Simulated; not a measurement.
# The vacancy V_Si in SiO2 (P3_221) at charge −2, part 2 of 2

One charge state (−2) of a vacancy in SiO2 (P3_221), run in a cell of 72 host atoms with 1 Si taken out.

Plane-wave PAW DFT, PBEsol; relaxation and single points of a defect supercell at fixed charge in a uniform background.

So far: Starting point; Geometry, PBEsol.

## Step 3: Levels and charges at this geometry

Level of this step: plane-wave PAW DFT, PBEsol; single point of a charged defect supercell on the structure relaxed with PBEsol.

The relaxed structure is kept and the sampling changed to a 2×2×2 shifted mesh. This run also reports how far each state near the gap is spread, and the spin density at the nuclei.

The sampling is now a 2×2×2 shifted mesh.

File qm2_M2.point/input.yaml:

```yaml
crystal:
  checkpoint: "../qm2_M2.relax.run"
  host: checkpoint
total_charge: -2
basis:
  ecutwfc: 420
  xc_grid: 2
hamiltonian:
  xc: pbesol
kpoints:
  mp_grid: { grid: [2, 2, 2], shift: [0.5, 0.5, 0.5] }
magnetization:
  spin_polarized: true
  initial_magnetization: 2
  spin_locking: { lock_magnetization: hard }
scf:
  occupations: { method: fermi_dirac, width: 0.01 }
  max_iter: 80
output:
  forces: true
  eigenvalues: true
  charged_corrections:
    epsilon: [2.49, 2.49, 2.52]
    static_epsilon: [4.62, 4.62, 4.85]
    defect_position: [0.264813, 0.264813, 0.5]
  eigenstates: { localisation: true }
  populations: true
  efg: {}
checkpoint:
  read: "../qm2_M2.relax.run"
  write: "../qm2_M2.point.run"
  compress: false
  write_wavefunctions: false
  write_every: 100000
```

Launch:

```console
$ dft run input.yaml --threads 8 --pin off --max-ram 22609MiB --backend cpu --events-out ev --progress --plain --runs-dir out
```

Numbers of over 12 decimals in the logs are rounded to 6 here.

Log:

```text
[...]
crystal.checkpoint: the structure is that of <dir>, a `relax` run, at its step 12: its result, under pbesol at a charge of -2 e; 71 atoms read, 0 with a starting moment; crystal.structure_sha256 for this input is
[...]
Crystal: 71 atoms, lattice volume = 922.944 Å³
Basis set: ecut = 420 eV, 18049 PW (Γ), exchange–correlation on 144×144×150 points (8 copies of the dense FFT grid, shifted against one another)
Bands: 263, of which v1, the nominal top of the filled ones, is band 191 counted from 1 (190 counted from 0)
Symmetry: 1 space group operations
[...]
k-points: 4 of 8 (time reversal used)
[...]
Stability of the state it starts from, as read at its close in the collinear treatment: not read negative (Ritz values of 1 − χ₀K, real part plus size of imaginary part, from 0.96 to 1.1, by its mixing steps under no symmetry); [...]
Starting moments: Σ|m| = 2 μB on 71 of 71 sites; this step starts from the density that it was given
[...]
iter 1 solved again at ethr=3.41e-7 eV; its pass at ethr=3.10e-3 eV (dr2=1.30e-3 eV) is discarded
[...]
SCF iter   8: F=-41273.969432 eV  HF=-41273.969432 eV  |F-HF|=1.47e-9  |Δ(HF+E_count)|=   1.17e-8  Δρ=8.44e-7 (↑7.31e-7 ↓8.44e-7)  dr2=1.23e-8  dr2_m=1.80e-9  M=2.000 μB ∫|m|=2.128 μB  ethr=2.62e-11  ⟨swp⟩=4.0  Hψ=5061  notcnv=0
SCF 1 converged in 8 iterations: F = -41273.969432 eV  dr2 = 1.23e-8
[...]
SCF converged after 8 iterations
[...]
Magnetization: 2.0000 μB (192.0000 up, 190.0000 down)
Absolute magnetization: 2.1299 μB (∫|ρ↑−ρ↓|, with the PAW one-centre terms)
[...]
Per-site moments (μB) at R_I (Å): [(-6.438060902621926e-5, 0.663140), (-6.373738154357058e-6, 0.666086), (0.000376578, 0.657624), [... 68 left out ...]
Free energy (F): -41273.969432 eV
[...]
Internal energy: -41273.969431 eV  (E = F + TS)
E sigma→0 (E₀):  -41273.969432 eV
Entropy (-TS):   -0.000001 eV (-0.000 meV/atom)
Fermi energy:    3.844561 (↑ 5.694751, ↓ 3.844561) eV
[...]
--- Forces (eV/Å), atoms counted from 1 ---
  atom   1  Si     0.00087803    -0.00108900     0.00560843
  atom   2  Si    -0.00046125    -0.00442104    -0.00220743
  atom   3  Si     0.00083707     0.00333195    -0.00385793
  [... 1 atom left out ...]
  atom   5  O     -0.00235354    -0.00156747    -0.00357896
  [... 1 atom left out ...]
  atom   7  O     -0.00343919     0.00156135     0.00198769
  [... 2 atoms left out ...]
  atom  10  Si     0.00945483    -0.00269888     0.00497784
  [... 3 atoms left out ...]
  atom  14  O      0.00171334    -0.00098150     0.00063311
  [... 1 atom left out ...]
  atom  16  O      0.00429935    -0.00090986     0.00302510
  [... 3 atoms left out ...]
  atom  20  Si     0.00554136    -0.00367916     0.00662866
  [... 1 atom left out ...]
  atom  22  O     -0.00186953    -0.00060287    -0.00107672
  [... 22 atoms left out ...]
  atom  45  Si    -0.01047080     0.00145779    -0.00567451
  [... 6 atoms left out ...]
  atom  52  O     -0.00306311    -0.00248330     0.00090953
  [... 19 atoms left out ...]
  max |Σ_I F_I| component: 4.70e-5 eV/Å
--- PAW observables at the nuclei: V_zz in 10²¹ V/m², potentials from the cell's mean, atoms counted from 1 ---
  [... 4 lines on atoms farther from the defect left out ...]
  atom   3  Si V_zz =    -4.971843   η = 0.3454   by run symmetry: allowed
            electrostatic potential = -1355.251452 V   contact ρ = 12753.339806 e/Å³   contact ρ_s (e/Å³): all electrons -0.157775, valence -0.154516
  [... 2 lines on atoms farther from the defect left out ...]
  atom   5  O  V_zz =    +7.238819   η = 0.8124   by run symmetry: allowed
[...]
atom   7  O  V_zz =    -9.813181   η = 0.9505   by run symmetry: allowed
[...]
atom  10  Si V_zz =    -4.943021   η = 0.3568   by run symmetry: allowed
[...]
atom  14  O  V_zz =    -9.922857   η = 0.9661   by run symmetry: allowed
[...]
atom  16  O  V_zz =    +7.226840   η = 0.7890   by run symmetry: allowed
[...]
atom  20  Si V_zz =    -4.668864   η = 0.3054   by run symmetry: allowed
[...]
atom  22  O  V_zz =    +9.879388   η = 0.1216   by run symmetry: allowed
[...]
atom  45  Si V_zz =    -4.641813   η = 0.3067   by run symmetry: allowed
[...]
atom  52  O  V_zz =    +9.900817   η = 0.1196   by run symmetry: allowed
[...]
F Makov-Payne    = n/a  (the rows are of the electrons' constant alone; dft place-levels tells what screens the charge)
[...]
--- Band table (eV; the first three rows and the last of 8) ---
[...]
[... further k-points left out ...]
--- Löwdin populations: 71 sites ---
  site symbol       q [e]    m [muB]
     0     Si      2.2455    -0.0012
     1     Si      2.2449    -0.0002
     2     Si      2.3005    -0.0083
  [... 1 atom left out ...]
     4      O      6.6311     0.4706
  [... 1 atom left out ...]
     6      O      6.6366     0.4658
  [... 2 atoms left out ...]
     9     Si      2.2997    -0.0083
  [... 3 atoms left out ...]
    13      O      6.6328     0.4727
  [... 1 atom left out ...]
    15      O      6.6279     0.4757
  [... 3 atoms left out ...]
    19     Si      2.3032    -0.0080
  [... 1 atom left out ...]
    21      O      6.7739     0.0003
  [... 22 atoms left out ...]
    44     Si      2.3031    -0.0077
  [... 6 atoms left out ...]
    51      O      6.7738     0.0003
  [... 19 atoms left out ...]
  spilling = 0.013665 (of n_electrons = 382.000000)
```

Elapsed: 1.7 min, on 8 threads of Arm Neoverse V2, shared host; peak memory 8 GiB.

Reading the cycles: dr2 is the Hartree energy of the density residual (eV), the measure of convergence; HF is the Harris–Foulkes estimate of the energy, which meets the free energy F at convergence.

Under PBEsol at a 2×2×2 shifted mesh the largest force component on this structure is 0.01 eV/Å.

States next to the filling edge at the first k-point, on the run's own zero (eigenstates.tsv). The participation number counts the atoms that a state is spread over, of 71; bands count from 0.

```tsv
spin	band	energy (eV)	occupation	participation	largest share on	share
down	184	3.034	1.00	6.1	O14	0.24
down	185	3.236	1.00	4.8	O14	0.33
down	186	3.389	1.00	4.9	O16	0.36
down	187	3.416	1.00	3.6	O5	0.44
down	188	3.526	1.00	5.6	O7	0.24
down	189	3.718	1.00	5.1	O7	0.29
down	190	3.972	0.00	4.6	O7	0.31
down	191	3.989	0.00	4.6	O14	0.33
down	192	8.497	0.00	62.8	O59	0.03
down	193	9.165	0.00	56.6	O33	0.04
down	194	9.219	0.00	50.9	O8	0.04
up	186	2.721	1.00	5.3	O5	0.29
up	187	2.818	1.00	4.2	O16	0.34
up	188	2.898	1.00	3.9	O14	0.37
up	189	3.063	1.00	4.8	O16	0.31
up	190	3.112	1.00	3.5	O5	0.40
up	191	3.300	1.00	3.0	O7	0.43
up	192	8.483	0.00	63.2	O59	0.03
up	193	9.152	0.00	57.0	O33	0.04
up	194	9.207	0.00	51.3	O8	0.04
up	195	9.387	0.00	54.3	O69	0.04
up	196	9.821	0.00	54.3	O40	0.04
```

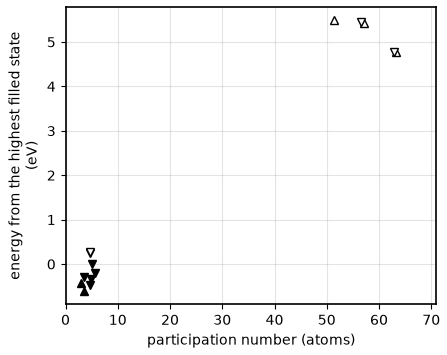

States next to the filling edge at the first k-point: energy against spread. Filled marks are occupied, open marks empty; triangles up and down are the spins.

Under PBEsol at the first k-point of a 2×2×2 shifted mesh, the highest filled state is spin down, spread over 5 of 71 atoms, and the lowest empty one, 0.25 eV above it, is spin down, spread over 5 of 71 atoms.

Valence electrons by atom (Löwdin), nearest atoms first, with the excess over far atoms of the same element, which can also hold differences between inequivalent host sites (the log counts sites from 0):

```tsv
atom	distance from the centre (Å)	electrons	excess
O16	1.76	6.628	-0.155
O5	1.77	6.631	-0.152
O14	1.84	6.633	-0.150
O7	1.85	6.637	-0.146
Si10	2.89	2.300	0.051
Si3	2.90	2.300	0.052
Si20	3.04	2.303	0.055
Si45	3.04	2.303	0.054
```

The largest moments in the atoms' spheres: O14 0.33, O16 0.33, O5 0.33, O7 0.33, O24 0.02, O50 0.02 μB.

Contact couplings A = (2/3) μ0 ge μB gN μN ρs / (2S h), for each element's most abundant magnetic isotope:

```tsv
atom	isotope	distance from the centre (Å)	contact spin density (e/Å³)	A (MHz)
O14	17O	1.84	0.330	-14.8
Si45	29Si	3.04	-0.222	14.6
Si20	29Si	3.04	-0.220	14.5
O7	17O	1.85	0.315	-14.2
Si3	29Si	2.90	-0.158	10.4
Si10	29Si	2.89	-0.158	10.4
O16	17O	1.76	0.213	-9.5
O5	17O	1.77	0.211	-9.5
O53	17O	4.20	0.170	-7.7
O21	17O	4.21	0.163	-7.3
```

## Step 4: Outcome

| Item | Value |
| --- | --- |
| charge | −2 |
| total moment | 2.00 μB, locked in the input |
| energy gained in the first finished relaxation of this state as set up | 4.29 eV, from the randomly displaced start |
| largest displacement from the ideal sites | 0.50 Å |
| atoms nearest to the centre | O 1.76, O 1.77, O 1.84, O 1.85, Si 2.89, Si 2.90 Å |
| highest filled state at the first k-point | spin down, spread over 5 of 71 atoms |
| lowest empty state at the first k-point | 0.25 eV above it, spin down, spread over 5 of 71 atoms |
| largest moment in an atom's sphere | 0.33 μB on O14; 3 others come within a tenth of that |
| largest contact hyperfine coupling | -14.8 MHz (17O, O14) |

In words: At charge −2 the cell relaxes by 4.29 eV from its start (a figure that depends in part on that start) in its first finished relaxation; after the last one (PBEsol) atoms stand up to 0.50 Å from the ideal sites; at the first k-point the highest filled state is spread over 5 of 71 atoms and the lowest empty one lies 0.25 eV above it. The energy fell by 4.286 eV from the randomly displaced start; against the sites as typed, O7 ends farthest off, by 0.50 Å, once the mean shift is taken out. Limits: PBEsol makes the gap too small and tends to spread out bound carriers.

[Logs are printed without paths, hosts, clocks, repeated set-up lines and the standing remarks that a program may print on its own settings, such as how far it seeks lower states.]

[Hosts, paths, dates, database ids (printed as entryN), source tags and the programs' standing remarks are cut or masked in the printed files.]

[A defect's name tells the site on which it was built; relaxed atoms can leave that site.]

[For some hosts the program warned that the k-mesh of the response run may be too coarse for force constants and the static dielectric constant; such warnings are not shown here.]
